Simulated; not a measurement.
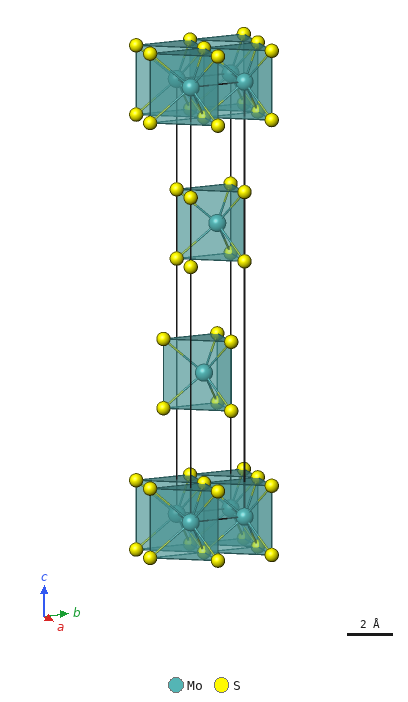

**Figure 1.** The structure as given in the input (polyhedral view of the cell 3 times as large as that of the calculation, set on its symmetry axes, seen slightly off an axis; polyhedra are completed across the faces of the cell).

MoS₂: single-point calculation

MoS₂ (R3m, 3 atoms in the cell), computed with DFT, r2SCAN, PAW with the program's default frozen-core files, scalar-relativistic; levels at fixed fractional wave vectors of a strained or displaced cell, no spin polarisation.

The structure derives from an entry of the Crystallography Open Database. It belongs to a series of runs on one base structure; here: unstrained, PAW files.

## Output
```
basis.fft_grid_basis auto: the FFT boxes are laid along the combinations [[1, 0, -1], [0, 1, -1], [0, 0, 1]] of the cell's own vectors, 3.185, 3.185 and 6.753 Å long. The dense box has 24×24×50 points. Along the cell's own vectors, as sized, it would have 50×50×50, 4.34 times as many. Of the 6 symmetry operations that the crystal satisfies within crystal.symmetry.tolerance (time reversal apart; of a slab, those that keep its plane) the dense box along the cell's own vectors carries 6, and the one as laid loses 4 of those. basis.fft_grid_basis: typed keeps the cell's own vectors: state it where this run's energies or levels are differenced outside the engine with another run's, or held beside a run that keeps those vectors.
Engine: dft, x86_64-unknown-linux-gnu
Pseudopotentials: kind: paw
Pseudopotential: Mo, paw, valence charge 14, recommended cutoff 500 eV (meta_gga), Mo.paw
Pseudopotential: S, paw, valence charge 6, recommended cutoff 500 eV (meta_gga), S.paw
Functional definition: r2SCAN
  parameter k0 = 0.174
  parameter k1 = 0.065
  parameter a1 = 4.9479
  exchange = r2scan_x(k0 = k0, k1 = k1, a1 = a1)
  correlation = r2scan_c
Crystal: 3 atoms, lattice volume = 57.088 Å³
Basis set: ecut = 500 eV, 1427 PW (Γ), FFT grids on a1−a3, a2−a3, a3, exchange–correlation on 96×96×200 points (64 copies of the dense FFT grid, shifted against one another)
Bands: 17, of which v1, the nominal top of the filled ones, is band 13 counted from 1 (12 counted from 0)
Symmetry: 6 space group operations
Space group: R3m (ITA 160), of the structure as read, at distance tolerance 3.9e-5 Å
k-points: 65 of 512 (time reversal used)
Non-local potential: Mo, projectors of the file, l = 0: 3, l = 1: 2, l = 2: 2, l = 3: 1
Non-local potential: S, projectors of the file, l = 0: 2, l = 1: 2, l = 2: 2
PAW form: soft (Blöchl's): semilocal exchange-correlation on the pseudo side does not see the compensation charge
PAW frozen core: Mo, regenerated for the run's functional (the file was generated under x = pbe(κ = 0.804, μ = 0.2195149727645171), c = pbe(β = 0.06672455060314922))
PAW frozen core: S, regenerated for the run's functional (the file was generated under x = pbe(κ = 0.804, μ = 0.2195149727645171), c = pbe(β = 0.06672455060314922))
PAW one-centre angular grid: Mo, 590 points (default); XC on 160 Gauss nodes
PAW one-centre angular grid: S, 302 points (default); XC on 160 Gauss nodes
Initial density: superposition of atomic densities (neutral atoms: chi_scale 0, normalization atom), corrected by the library's trained network
Initial wavefunctions: pseudopotential atomic-orbital guess
Functional: x = r2scan, c = r2scan; τ floored in thin density (d = 2e-4 eV/Å³)
SCF iter   1: F=—  HF=-6782.114317 eV  |F-HF|=—  |Δ(HF+E_count)|=         —  Δρ=9.55e-3  dr2=5.81e-2  dr2_τ=5.03e-2  ethr=1.77e-3  ⟨swp⟩=5.0  Hψ=5157  notcnv=0  defer=109
preconditioner: auto → none  [insulator: Δε(μ)=1.351 eV  Ē_g=8.578 eV  n_scr=16 (ndim 8)  ℏωp=20.9 eV  f_vac=0.048  ε∞_Penn≈6.9]
SCF iter   2: F=—  HF=-6782.186060 eV  |F-HF|=—  |Δ(HF+E_count)|=   7.17e-2  Δρ=1.13e-2  dr2=2.05e-1  dr2_τ=1.33e-2  ethr=2.24e-4  ⟨swp⟩=3.0  Hψ=2555  notcnv=0  defer=128  recentre
SCF iter   3: F=—  HF=-6782.156701 eV  |F-HF|=—  |Δ(HF+E_count)|=   2.94e-2  Δρ=5.72e-3  dr2=1.20e-2  dr2_τ=4.64e-4  ethr=2.24e-4  ⟨swp⟩=2.3  Hψ=1718  notcnv=0  defer=129
SCF iter   4: F=—  HF=-6782.159849 eV  |F-HF|=—  |Δ(HF+E_count)|=   3.15e-3  Δρ=1.18e-3  dr2=3.47e-4  dr2_τ=5.69e-5  ethr=4.61e-5  ⟨swp⟩=2.4  Hψ=2074  notcnv=0  defer=128
SCF iter   5: F=—  HF=-6782.160163 eV  |F-HF|=—  |Δ(HF+E_count)|=   3.13e-4  Δρ=3.37e-4  dr2=1.20e-4  dr2_τ=8.22e-6  ethr=1.33e-6  ⟨swp⟩=2.1  Hψ=1849  notcnv=0  defer=130
SCF iter   6: F=—  HF=-6782.160160 eV  |F-HF|=—  |Δ(HF+E_count)|=   3.07e-6  Δρ=1.76e-4  dr2=1.55e-5  dr2_τ=1.34e-6  ethr=4.60e-7  ⟨swp⟩=2.0  Hψ=1477  notcnv=0  defer=71
SCF iter   7: F=—  HF=-6782.160164 eV  |F-HF|=—  |Δ(HF+E_count)|=   4.44e-6  Δρ=8.56e-5  dr2=1.54e-6  dr2_τ=1.39e-7  ethr=5.95e-8  ⟨swp⟩=2.4  Hψ=1597  notcnv=0  defer=21
SCF iter   8: F=—  HF=-6782.160167 eV  |F-HF|=—  |Δ(HF+E_count)|=   3.42e-6  Δρ=1.40e-5  dr2=4.63e-8  dr2_τ=6.01e-9  ethr=5.93e-9  ⟨swp⟩=2.1  Hψ=1890  notcnv=0  defer=5
SCF iter   9: F=—  HF=-6782.160167 eV  |F-HF|=—  |Δ(HF+E_count)|=   1.00e-7  Δρ=3.79e-6  dr2=6.21e-9  dr2_τ=5.59e-10  ethr=1.78e-10  ⟨swp⟩=2.0  Hψ=1873  notcnv=0  defer=5
SCF iter  10: F=—  HF=-6782.160168 eV  |F-HF|=—  |Δ(HF+E_count)|=   6.81e-9  Δρ=1.19e-6  dr2=1.53e-9  dr2_τ=7.47e-11  ethr=2.39e-11  ⟨swp⟩=2.0  Hψ=1690  notcnv=0  defer=5
SCF iter  11: F=—  HF=-6782.160168 eV  |F-HF|=—  |Δ(HF+E_count)|=  6.80e-10  Δρ=7.67e-7  dr2=9.48e-10  dr2_τ=3.90e-11  ethr=5.90e-12  ⟨swp⟩=2.0  Hψ=1690  notcnv=0  defer=5
SCF iter  12: F=—  HF=-6782.160168 eV  |F-HF|=—  |Δ(HF+E_count)|=  8.82e-11  Δρ=3.26e-7  dr2=1.41e-10  dr2_τ=1.27e-12  ethr=3.65e-12  ⟨swp⟩=1.0  Hψ=1105  notcnv=0  defer=5
SCF iter  13: F=-6782.160168 eV  HF=-6782.160168 eV  |F-HF|=4.55e-12  |Δ(HF+E_count)|=  9.09e-13  Δρ=8.95e-8  dr2=9.75e-12  dr2_τ=9.88e-14  ethr=1.00e-12  ⟨swp⟩=6.1  Hψ=5078  notcnv=0
SCF 1 converged in 13 iterations: F = -6782.160168 eV  dr2 = 9.75e-12
  greatest PAW one-centre occupation: 0.996 electrons in one spin orbital (limit 2), on the Mo atom at site 0 (counted from 0), in its partial waves of l = 0
```

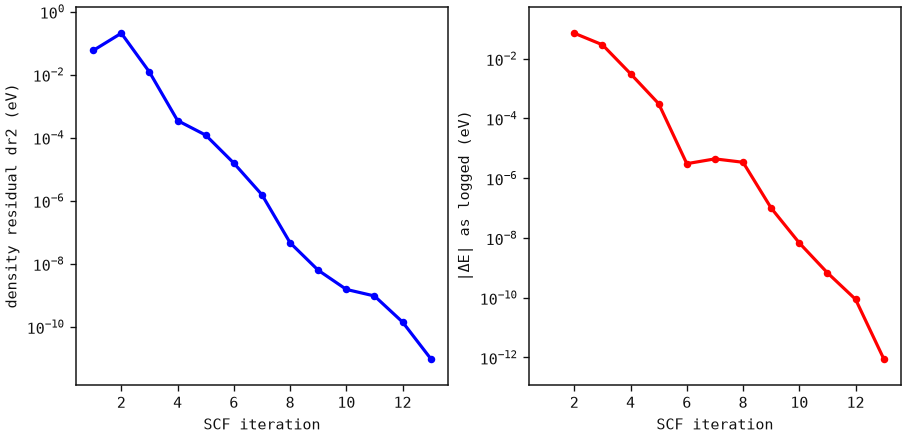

**Figure 2.** Convergence of the self-consistent field: density residual dr2 and size of the energy change against the SCF iteration. The residual comes down, with one marked jump up, by a factor of about 4, at step 2.

```
NSCF: frozen V_eff on 14 k-points
SCF converged after 13 iterations
Free energy (F): -6782.160168 eV
Harris-Foulkes:  -6782.160168 eV  (|F-HF|=4.55e-12)
Internal energy: -6782.160168 eV  (E = F + TS)
E sigma→0 (E₀):  -6782.160168 eV
Fermi energy:    9.664130 eV
--- Per-component energies (eV) ---
  E_band       = -201.457421
  E_kinetic    = 654.193143
  E_local      = -2214.155247  (includes V_loc(G=0)·N_el)
  E_nonlocal   = 198.408232
  E_hartree    = 867.064320
  E_xc         = -362.386868
  E_vxc        = -445.707813  (∫ρ·V_xc dr)
  E_paw        = -4435.804310  (= ΣΔE_a)
  E_vpaw       = -154.107179  (= ΣTr[D̂ρ^β])
  E_aug_tail   = 0.000009  (compensation charges beyond the density's cutoff)
  E_vtau       = 25.782940  (kinetic-family band-sum trace: ∫τ·v_τ [+ j·A + Jᵃ·Aᵃ] dr)
  E_ewald      = -1489.038709
  E_core_change = -0.440737  (= ΣΔE_core)
  E_smearing   = -0.000000  (= −TS)
  E_closure    = 0.000000  (closes the sum)
  Σ components = -6782.160168   (vs F -6782.160168, Δ=0.00e0)
--- Forces (eV/Å), atoms counted from 1 ---
  atom   1  Mo    -0.00000000     0.00000000     0.00039290
  atom   2  S     -0.00000000     0.00000000    -0.00158399
  atom   3  S      0.00000000    -0.00000000     0.00119000
  max |Σ_I F_I| component: 1.09e-6 eV/Å
--- Stress (GPa, compression-positive) ---
        0.008949       0.000000       0.000000
        0.000000       0.008949       0.000000
        0.000000       0.000000       0.016648
  P = ⅓ Tr σ = 0.0115 GPa (0.115 kbar)
--- Band table (eV; the first three rows and the last of 65) ---
  k-point 0: bands = ["-53.7460", "-27.1413", "-26.9336", "-26.9336", "-5.7709", "-4.1879", "2.8948", "6.2778", "6.2778", "7.4198", "7.4198", "8.1187", "8.7633", "11.9967", "11.9967", "12.3146", "12.3146"]
  k-point 1: bands = ["-53.7401", "-27.1294", "-26.9929", "-26.9470", "-5.5322", "-4.1068", "3.1645", "5.8020", "6.5219", "6.6014", "7.0679", "8.3921", "8.7568", "11.6823", "11.9252", "12.0676", "12.3781"]
  k-point 2: bands = ["-53.7257", "-27.1338", "-27.1004", "-26.9793", "-4.9028", "-3.8944", "3.6290", "5.0240", "5.4897", "6.4015", "7.1355", "8.0008", "8.3134", "11.1997", "11.6391", "12.4833", "13.0295"]
  k-point 64: bands = ["-53.7461", "-27.1414", "-26.9336", "-26.9336", "-5.6408", "-4.4121", "3.5512", "6.2706", "6.2706", "6.4929", "7.4337", "7.4337", "9.6641", "12.0440", "12.0440", "12.2478", "12.2478"]
```

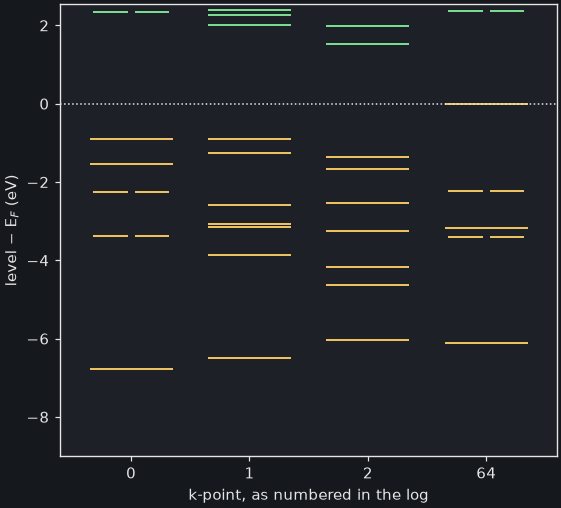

**Figure 3.** Kohn–Sham levels near the Fermi level (dotted) at the few k-points that the log prints; levels within 0.02 eV of each other stand side by side. Among these points the highest filled and lowest empty levels are 1.54 eV apart; the gap on the full mesh, 1.33 eV, has an edge at a point that isn't printed.

The run was set up as follows.

## The input
```yaml
crystal:
  lattice:
    - [1.5925535465, 0.91946121877, 6.49778476351]
    - [-1.5925535465, 0.91946121877, 6.49778476351]
    - [0.0, -1.83892243754, 6.49778476351]
  atoms:
    - { symbol: Mo, position: [0.000105500308, 0.000105500308, 0.000105500308] }
    - { symbol: S, position: [0.253820072929, 0.253820072929, 0.253820072929] }
    - { symbol: S, position: [0.413074426763, 0.413074426763, 0.413074426763] }
kpoints:
  mp_grid: { grid: [8, 8, 8] }
scf:
  occupations: { method: fixed }
  convergence: { dr2_threshold: 1.0e-10 }
hamiltonian:
  xc: r2scan
  pseudopotentials: { kind: paw }
output:
  forces: true
  stress: true
  eigenstates:
    kpoints:
      - [0.0, 0.0, 0.0]
      - [-0.166666667, 0.5, 0.166666667]
      - [-0.166666667, 0.166666667, 0.5]
      - [0.5, -0.166666667, 0.166666667]
      - [-4.0e-09, -0.177138851, 0.177138847]
      - [-0.177138851, -4.0e-09, 0.177138847]
      - [-0.177138851, 0.177138847, -4.0e-09]
      - [0.5, 0.5, 0.5]
      - [0.0, 0.0, 0.5]
      - [0.0, 0.5, 0.0]
      - [0.5, 0.0, 0.0]
      - [0.5, 0.0, 0.5]
      - [0.5, 0.5, 0.0]
      - [0.0, 0.5, 0.5]
  eigenvalues: true
```

Command:
```bash
dft run input.yaml --threads 2 --pin off --max-ram 6144MiB --backend cpu --events-out ev --progress --plain --runs-dir out
```

## Results in brief

| quantity | value |
| --- | --- |
| outcome | converged |
| space group (tolerance 0.01 Å) | R3m (160) |
| electrons treated | 26 |
| free energy | −6782.1602 eV |
| Fermi energy | 9.664 eV |
| gap on the k-point mesh | 1.33 eV |
| pressure | 0.01 GPa |
| largest force (length of the vector) | 0.002 eV/Å |
| hardware | 2 threads of Intel Xeon (Granite Rapids), 16 GiB of memory available, shared host |
| wall time | 5.2 s (CPU time 10 s) |
| peak memory | 0.53 GiB |
